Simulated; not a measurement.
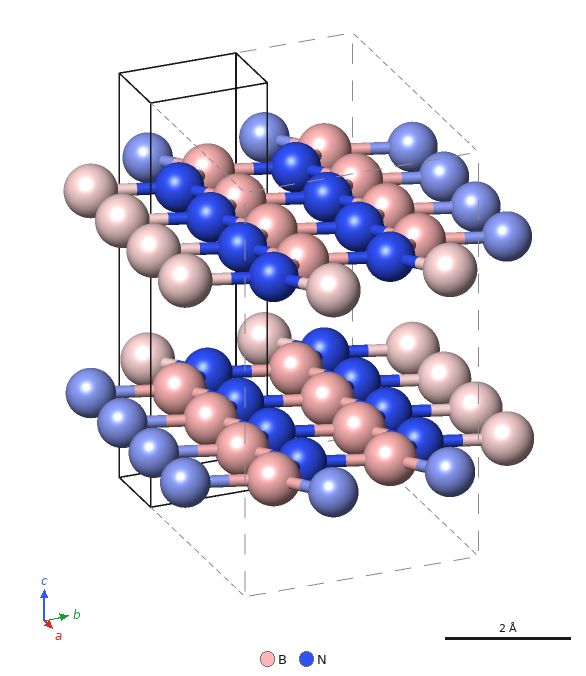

Ball-and-stick representation of a periodic structure, projected slightly off an axis. The drawing covers 4×2×1 cells, and the solid lines enclose one conventional unit cell. Outside the box, the atoms bonded to those within are drawn, in fainter colours. Cell: a = 2.506 Å, b = 2.506 Å, c = 6.616 Å, α = 90.00°, β = 90.00°, γ = 120.00°.

In words:

The solid is BN. Space group P6_3/mmc (No. 194), lattice primitive hexagonal. Counting shared atoms by their share gives 2 B, 2 N, or 4 atoms. B is surrounded by three N in a trigonal planar arrangement at about 1.4 Å. N is coordinated by three B in a trigonal planar arrangement at about 1.4 Å. The bonds build BN layers parallel to (001).

The starting point was a measured structure from the Crystallography Open Database. Earlier steps of the study may have refined or changed the cell and positions. It went into a calculation with the program.

The PBE+D3(BJ) single point behind this (16 atoms in its input) took 4.1 s of wall time on 2 threads of Arm Neoverse V1, with a peak memory of 0.44 GiB. The host was shared with other jobs. The program was a development build.
